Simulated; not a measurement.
# Bands by layer and vacuum level of monolayer T-CdI2, strain -3 %, part 2 of 2

Aim: the bands that angle-resolved photoemission would see on monolayer T-CdI2, strain -3 %, and the vacuum level. Spin–orbit coupling is left out of the bands unless a step names it.

DFT, PBEsol, plane-wave PAW, scalar-relativistic; PAW set soft_1.

So far, gap on the k-mesh (eV): step 2 (relaxing the atoms) 2.32.

### 3. Layer-resolved bands, DOS and potential

The main run: bands along the zone's path, the projected DOS and the planar potential.

input.yaml reads:

```yaml
crystal:
  lattice:
    - [4.1166800002, 0.0, 0.0]
    - [-2.0583400001, 3.5651494594, 0.0]
    - [0.0, 0.0, 18.4185256]
  atoms:
    - { symbol: I, position: [0.3333333333, 0.6666666667, 0.5945263188] }
    - { symbol: Cd, position: [0.0, 0.0, 0.5] }
    - { symbol: I, position: [0.6666666667, 0.3333333333, 0.4054736812] }
kpoints:
  mp_grid: { grid: [6, 6, 1] }
scf:
  occupations: { method: fermi_dirac, width: 0.02 }
  n_extra_bands: 8
hamiltonian:
  xc: pbesol
  pseudopotentials: { kind: paw, paw: { folder: soft_1 }, xc_functional: pbe }
output:
  forces: true
  write_potential: true
  volumetric_format: []
  dos:
    projected: true
    de: 0.05
    e_range: [-30, 12]
    method: { smearing: { sigma: 0.12, scheme: gaussian } }
  eigenstates:
    kpoints:
      - [0.33333333, 0.33333333, 0.0]
      - [0.31666667, 0.31666667, 0.0]
      - [0.3, 0.3, 0.0]
      - [0.28333333, 0.28333333, 0.0]
      - [0.26666667, 0.26666667, 0.0]
      - [0.25, 0.25, 0.0]
      # [... 40 more points ...]
      - [0.36666667, 0.26666667, 0.0]
      - [0.35, 0.3, 0.0]
    e_range: [-8.0, 6.0]
    unfold:
      supercell_matrix: [[1, 0, 0], [0, 1, 0], [0, 0, 1]]
      layers:
        axis: 3
        edges: [0.188301, 0.429105, 0.467424, 0.532576, 0.570895, 0.811699]
```

Command:

```console
dft run input.yaml --threads 4 --pin off --max-ram 11264MiB --backend cpu --events-out ev --progress --plain --runs-dir out
```

Numbers of over 12 decimals in the logs are rounded to 6 here.

Output:

```text
[...]
Crystal: 3 atoms, lattice volume = 270.321 Å³
Basis set: ecut = 420 eV, 5209 PW (Γ), exchange–correlation on 60×60×250 points (8 copies of the dense FFT grid, shifted against one another)
Bands: 35, of which v1, the nominal top of the filled ones, is band 27 counted from 1 (26 counted from 0)
Symmetry: 12 space group operations
[...]
k-points: 7 of 36
[...]
SCF iter   8: F=-23050.532719 eV  HF=-23050.532719 eV  |F-HF|=1.45e-8  |Δ(HF+E_count)|=   8.42e-8  Δρ=1.64e-6  dr2=8.41e-9  ethr=1.85e-10  ⟨swp⟩=18.0  Hψ=1904  notcnv=0
SCF 1 converged in 8 iterations: F = -23050.532719 eV  dr2 = 8.41e-9
[...]
NSCF: frozen V_eff on 48 k-points
[...]
SCF converged after 8 iterations
Free energy (F): -23050.532719 eV
[...]
Internal energy: -23050.532719 eV  (E = F + TS)
E sigma→0 (E₀):  -23050.532719 eV
Fermi energy:    -0.005957 eV
[...]
--- Forces (eV/Å), atoms counted from 1 ---
  atom   1  I      0.00000000     0.00000000     0.04515663
  atom   2  Cd     0.00000000     0.00000000     0.00000000
  atom   3  I      0.00000000    -0.00000000    -0.04515663
  max |Σ_I F_I| component: 6.94e-18 eV/Å
--- Band table (eV; the first three rows and the last of 7) ---
  k-point 0: bands = [... 23 lower, -1.4994, -1.4994, -1.1628, -1.1628, 1.8036, 3.2702, 4.6043, 4.6507, ... 4 higher]
  k-point 1: bands = [... 23 lower, -2.2621, -2.0090, -1.8541, -1.2234, 2.3327, 3.8933, 4.6079, 4.8333, ... 4 higher]
  k-point 2: bands = [... 23 lower, -3.0028, -2.4084, -1.9344, -1.3958, 1.6550, 3.8406, 4.7777, 5.5165, ... 4 higher]
  k-point 6: bands = [... 23 lower, -3.8286, -3.6018, -2.0217, -2.0217, 1.8180, 4.6507, 4.6507, 6.3096, ... 4 higher]
```

Elapsed: 14 s, on 4 threads of Intel Xeon at 2.50GHz (Skylake/Cascade Lake), shared host; peak memory 0.66 GiB.

This step gave:

| Property | Result |
| --- | --- |
| free energy | -23050.5327 eV |
| Fermi energy | -0.005957 eV |
| zero of energy | valence-band maximum |
| share of occupied states in no projected shell | 0.01 of the occupied states in the window |
| ionisation potential, upper face | 6.073 eV |
| upper vacuum level less the lowest empty level (Kohn–Sham affinity) | 3.754 eV |
| ionisation potential, lower face | 6.073 eV |

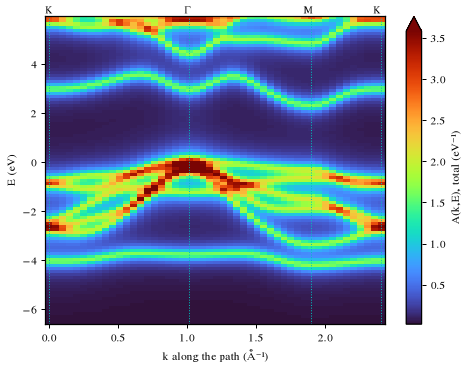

A(k,E), total over k along the path and E. Zero: valence-band maximum.

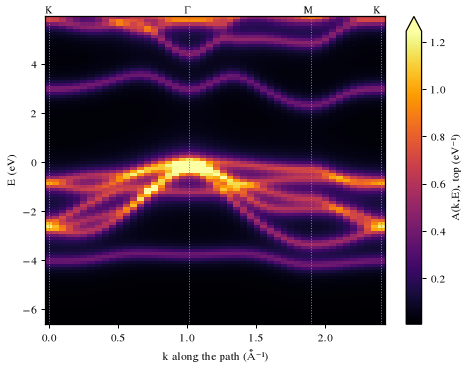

A(k,E), top over k along the path and E. Zero: valence-band maximum.

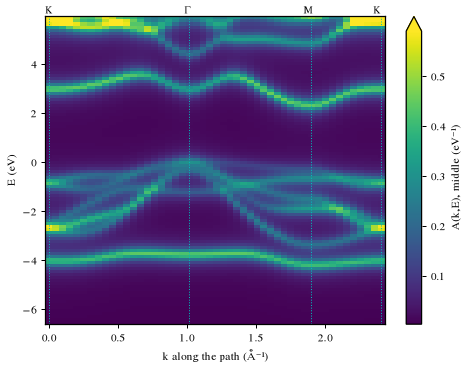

A(k,E), middle over k along the path and E. Zero: valence-band maximum.

Peaks of A(k,E) at the labelled points: for each region the eleven nearest the zero at most, each over 6 % of that point's highest, and the highest may be left out; weight and spread sum the levels within three half widths or 0.3 eV, so near peaks share levels. Peaks of the spectral function, the first 40 of 60 rows:

```tsv
point	weight on	E (eV)	A (1/eV)	weight near the peak	rms spread of levels (eV)
K	total	-4.02	1.698	1	0
K	total	-2.64	3.998	3	0.107
K	total	-0.86	3.259	2	0
K	total	2.98	1.623	1	0
K	total	5.82	3.196	2	0
K	top	-4.02	0.383	0.22	0
K	top	-2.62	1.198	0.93	0.111
K	top	-0.86	1.035	0.636	0
K	top	2.98	0.435	0.268	0
K	top	5.82	0.766	0.479	0
K	middle	-4.02	0.407	0.246	0
K	middle	-2.66	0.619	0.397	0.061
K	middle	-0.86	0.427	0.261	0
K	middle	2.98	0.451	0.279	0
K	middle	5.82	1.059	0.663	0
Γ	total	-3.76	1.627	1	0
Γ	total	-1.24	1.84	1	0
Γ	total	-0.3	4.153	4	0.168
Γ	total	-0.02	4.127	4	0.168
Γ	total	2.98	1.679	1	0
Γ	total	4.44	1.748	1	0
Γ	total	5.8	3.614	4	0.277
Γ	top	-3.76	0.389	0.237	0
Γ	top	-1.24	0.569	0.303	0
Γ	top	-0.3	1.487	1.441	0.168
Γ	top	-0.02	1.484	1.441	0.168
Γ	top	2.96	0.403	0.238	0
Γ	top	4.44	0.462	0.266	0
Γ	top	5.8	0.974	0.901	0.265
Γ	middle	-3.76	0.444	0.277	0
Γ	middle	-1.24	0.17	0.096	0
Γ	middle	-0.02	0.298	0.25	0.163
Γ	middle	2.96	0.334	0.204	0
Γ	middle	4.44	0.223	0.127	0
M	total	-4.18	1.711	1	0
M	total	-3.34	1.744	1	0
M	total	-1.86	2.035	2	0.201
M	total	-1.5	2.089	2	0.201
M	total	-0.68	2.121	2	0.186
M	total	-0.34	2.065	2	0.186
```

The DOS has structure finer than the step of the table below, so its rows give means over 1 eV, whole bins alone (the curve runs from -14.2 to 7.23 eV). Peaks (eV: height): total -11.7: 11.2, -7.5: 27.0, -0.8: 7.45, 6.7: 9.52; I 5p -4.1: 2.20, -3.1: 2.57, -1.9: 5.11, -0.8: 7.12; Cd 4d -7.5: 26.3; I 5s -11.7: 10.6; Cd 5s -4.1: 1.37, 2.3: 0.408, 2.9: 2.08, 3.4: 1.28.

* holds the states left over by the projection beside any projected weight of its own. DOS against E, zero at the valence-band maximum; means over each step; values in states/eV/cell:

```tsv
E (eV)	total	I 5p	Cd 4d	I 5s	Cd 5s	Cd 5p*
-13	0.00676	4.3e-5	0	0.00547	0.00124	0
-12	3.75	0.0262	0.100	3.48	0.137	0.00632
-11	0.246	0.00119	0.00917	0.235	9.6e-4	5.1e-4
-10	0	0	0	0	0	0
-9	0	0	0	0	0	0
-8	5.72	0.126	5.54	0.0341	0.00432	0.00593
-7	4.28	0.0668	4.14	0.0692	0.00342	0.00308
-6	0	0	0	0	0	0
-5	1.8e-4	1.1e-4	0	0	6.3e-5	0
-4	2.00	1.19	0.0317	0.101	0.665	0.0130
-3	1.40	1.33	0.0138	0.00729	0.00345	0.0531
-2	2.77	2.62	0.0231	0.00818	0.0144	0.104
-1	4.50	4.31	0.0924	0.00652	0.0144	0.0763
0	1.33	1.29	0.0341	1.0e-4	2.5e-4	0.00677
1	0	0	0	0	0	0
2	0.159	0.0554	2.9e-4	0.00164	0.0882	0.0130
3	1.59	0.603	0.00126	0.0311	0.797	0.158
4	0.291	0.0963	1.0e-4	0.0111	0.123	0.0601
5	1.16	0.0360	7.6e-5	0.00323	0.0274	1.09
6	3.98	0.0974	6.1e-4	0.00315	0.0254	3.85
```

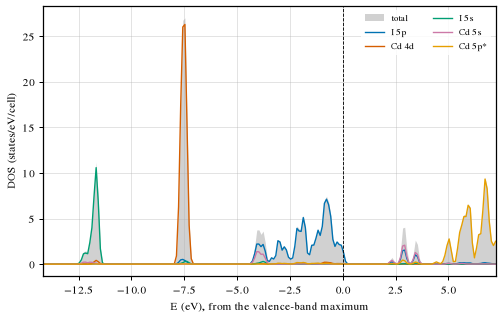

DOS against E.

Sums over each group's atoms; a table of it gives point samples, which can step over narrow peaks. DOS of the group against E, zero at the valence-band maximum; values in states/eV:

```tsv
E (eV)	layer 2: Cd 4d	layer 1: I 5p	layer 3: I 5p	layer 1: I 5s	layer 3: I 5s	layer 2: Cd 5s
-14	0	0	0	0	0	0
-12	0.0279	0.0141	0.0141	1.18	1.18	0.197
-10	0	0	0	0	0	0
-8	0.278	0.00442	0.00442	3.8e-4	3.8e-4	9.2e-5
-6	0	0	0	0	0	0
-4	0.0533	0.951	0.951	0.0617	0.0617	1.14
-2	0.0356	2.06	2.06	0.00581	0.00581	0.0246
0	0.0369	0.672	0.672	0	0	0
2	4.7e-5	0.00455	0.00455	1.3e-4	1.3e-4	0.0145
4	0	5.1e-5	5.1e-5	7.5e-6	7.5e-6	1.3e-4
6	9.7e-4	0.0538	0.0538	7.9e-4	7.9e-4	0.00782
```

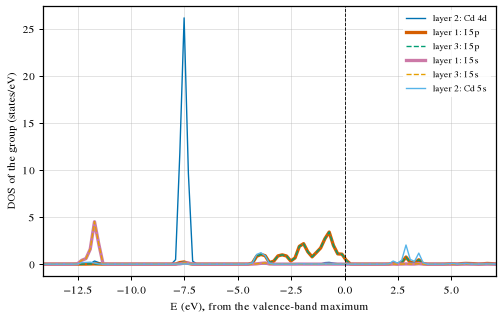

DOS of the group, plotted against E.

This run's widths, added to any smearing of the DOS itself: Gaussian 0.6 eV, Lorentzian 0.1 eV plus 0.03 an eV of depth. Table of intensity by binding energy, zero at the valence-band maximum; values in % of the maximum within 13 eV:

```tsv
binding energy (eV)	21.2 eV	60 eV	1486.7 eV	5950 eV
0	31.8	0.889	6.10	23.0
2	62.4	1.21	11.5	45.3
4	27.0	1.31	7.30	30.9
6	1.41	2.68	2.82	3.23
8	15.6	44.7	44.8	42.1
10	0.418	1.04	1.51	4.24
12	-	2.24	13.6	81.1
14	-	0.182	0.470	2.15
```

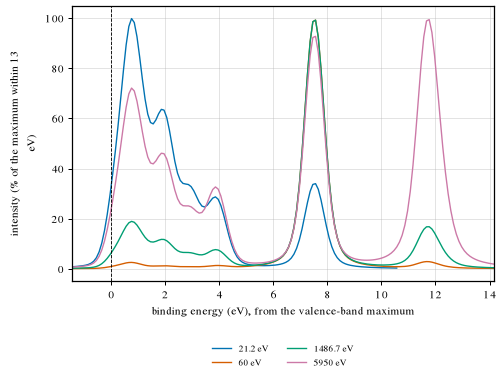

Intensity, plotted against binding energy.

Maxima picked by a test of local sharpness, so broad peaks and shoulders can be missing; peaks within 0.45 eV of a curve's cut are left out. Valence peaks, by row:

```tsv
photon energy (eV)	binding energy (eV)	height (% of the maximum within 13 eV)	main shell	its share (%)
21.2	7.543	34.21	Cd 4d	87.97
21.2	3.843	28.72	I 5p	98.98
21.2	1.893	63.81	I 5p	99.48
21.2	0.7932	100	I 5p	99.47
60	7.543	100	Cd 4d	99.89
1487	11.74	16.89	I 5s	90.77
1487	7.543	100	Cd 4d	98.68
1487	3.893	7.665	I 5p	64.87
1487	1.893	11.78	I 5p	94.56
1487	0.7932	18.94	I 5p	92.16
5950	11.74	100	I 5s	97.44
5950	7.543	93.49	Cd 4d	92.83
5950	3.893	32.69	I 5p	61.35
5950	1.893	46.26	I 5p	97.09
5950	0.7932	72.22	I 5p	97.46
```

From the valence-band maximum. Table of planar mean, electrostatic potential by z:

```tsv
z (Å)	planar mean, electrostatic potential (eV)
0	6.07
2	6.07
4	6.07
6	5.37
8	-4.11
10	-1.66
12	3.57
14	6.07
16	6.07
18	6.07
```

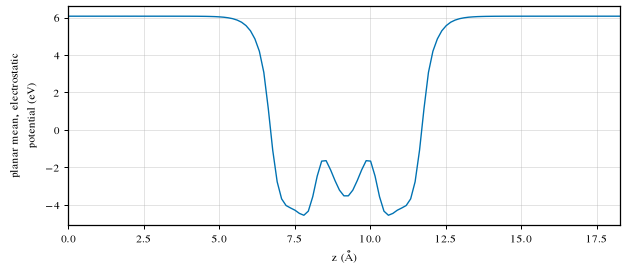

Planar mean, electrostatic potential, plotted against z.

Window up to 7.2 eV. Shell moments, by row:

```tsv
element	shell	occupied states an atom	centre of occupied part (eV)	rms width of occupied part (eV)	centre up to the window's top (eV)	rms width up to the window's top (eV)
I	5s	1.972	-11.39	1.594	-11.2	2.313
I	5p	5.476	-1.799	1.463	-1.36	2.077
Cd	5s	0.8446	-5.214	3.088	-0.5232	4.673
Cd	5p*	0.2688	-2.383	2.004	5.922	1.659
Cd	4d	9.991	-7.456	0.9704	-7.452	0.9927
```

The spectra weight each projected shell by its atomic cross section (Dirac–Hartree–Slater) and angular factor, for linear light with the analyser at 0° from the polarisation. Broadening, on top of any smearing of the DOS itself: a Gaussian of 0.6 eV and a Lorentzian of 0.1 eV plus 0.03 times the binding energy (full widths), Fermi edge at 77 K. Each atom is damped by exp[−depth/(λ cos θ)], θ = 0° from the normal, λ from the universal curve. Curves are cut 10 eV under the photon energy, above any shell that the free atom's threshold puts out of reach, or at the lower edge of the window: 10.6 eV at 21.2 eV, 14.2 eV at 60 eV, 14.2 eV at 1486.7 eV and 14.2 eV at 5950 eV. A star in tables and legends marks shells that hold the states left over by the projection (1.0 % of the filled ones), a stand-in for orbitals that the files don't project on. Dipole terms alone, which is rough above 3 keV; no background, satellites or final-state effects.

Share of each shell in the spectrum's area (%), by photon energy:

```tsv
shell	21.2 eV	60 eV	1486.7 eV	5950 eV
I 5s	0.0	1.8	12.1	32.6
I 5p	87.7	2.4	24.1	41.3
Cd 5s	0.0	0.2	1.0	2.6
Cd 4d	12.1	95.6	62.8	23.4
```

Cross sections used, in Mb an electron:

```tsv
shell	21.2 eV	60 eV	1486.7 eV	5950 eV
I 5s	-	0.063	9.6e-4	7.1e-5
I 5p	1.9	0.062	7.5e-4	3.8e-5
Cd 5s	0.0084	0.029	3.6e-4	2.6e-5
Cd 4d	0.96	2.1	0.0026	3.2e-5
```

Regions along c: top from 10.5 to 15.0 Å, middle from 8.6 to 9.8 Å.

States with weight above 0.08 nearest the zero at K of the zone, within the window kept, -4.2 to 5.9 eV (levels that the program groups as degenerate share a row):

```tsv
E (eV)	weight, total	weight, top	weight, middle
-4.02	1.00	0.22	0.25
-2.67	2.00	0.57	0.37
-2.44	1.00	0.36	0.03
-0.86	2.00	0.64	0.26
2.98	1.00	0.27	0.28
5.81	2.00	0.48	0.66
```

States with weight above 0.08 nearest the zero at Γ of the zone, within the window kept, -4.2 to 5.9 eV (levels that the program groups as degenerate share a row):

```tsv
E (eV)	weight, total	weight, top	weight, middle
-3.76	1.00	0.24	0.28
-1.24	1.00	0.30	0.10
-0.34	2.00	0.72	0.09
0.00	2.00	0.72	0.16
2.97	1.00	0.24	0.20
4.43	1.00	0.27	0.13
5.77	1.00	0.22	0.03
5.81	1.00	0.34	0.03
```

States with weight above 0.08 nearest the zero at M of the zone, within the window kept, -4.2 to 5.9 eV (levels that the program groups as degenerate share a row):

```tsv
E (eV)	weight, total	weight, top	weight, middle
-4.19	1.00	0.23	0.25
-3.35	1.00	0.31	0.12
-1.89	1.00	0.29	0.17
-1.49	1.00	0.31	0.10
-0.69	1.00	0.29	0.15
-0.32	1.00	0.38	0.06
2.32	1.00	0.24	0.28
4.86	1.00	0.27	0.17
5.91	1.00	0.33	0.14
```

The largest force component on a free atom is 0.045 eV/Å, a little over the usual target of 0.03 eV/Å.

### 4. Outcome

* ionisation potential: 6.07 eV
* electron affinity (Kohn–Sham): 3.75 eV

In words: The valence top of monolayer T-CdI2, strain -3 % lies 6.07 eV below the vacuum and the lowest empty level 3.75 eV. The gap on the path is indirect, from Γ to M. At 21.2 eV the valence spectrum has its highest listed peaks within 10.2 eV at 0.8 eV (I 5p), 1.9 eV (I 5p), 3.8 eV (I 5p) and 7.5 eV (Cd 4d). At 1486.7 eV the valence spectrum has its highest listed peak within 13 eV at 7.5 eV (Cd 4d). The shell named is the one with most of the intensity, cross sections included, not always the one with most states there. In the main run, from 1486.7 eV towards hard X-rays the I 5s share grows by 20 points, as its cross section falls more slowly with photon energy than those of the shells it gains on. The strain counts from the parent's lattice, not from this functional's own. Semilocal functionals put filled localised shells such as Cd 4d too near the top of the filled states. Spin–orbit coupling is left out, which matters for the heavy atoms here. The affinity uses the Kohn–Sham gap, which is too small, so the true affinity is lower and the true ionisation potential usually higher.

[Logs are printed without paths, hosts, clocks, repeated set-up lines and the standing remarks that a program may print on its own settings, such as how far it seeks lower states.]

[Hosts, paths, dates, database ids (printed as entryN), source tags and the programs' standing remarks are cut or masked in the printed files.]

[Maps of the electrostatic potential energy from the program leave out the sawtooth potential of an applied field or a dipole correction, so their vacuum need not be flat; work functions include it.]
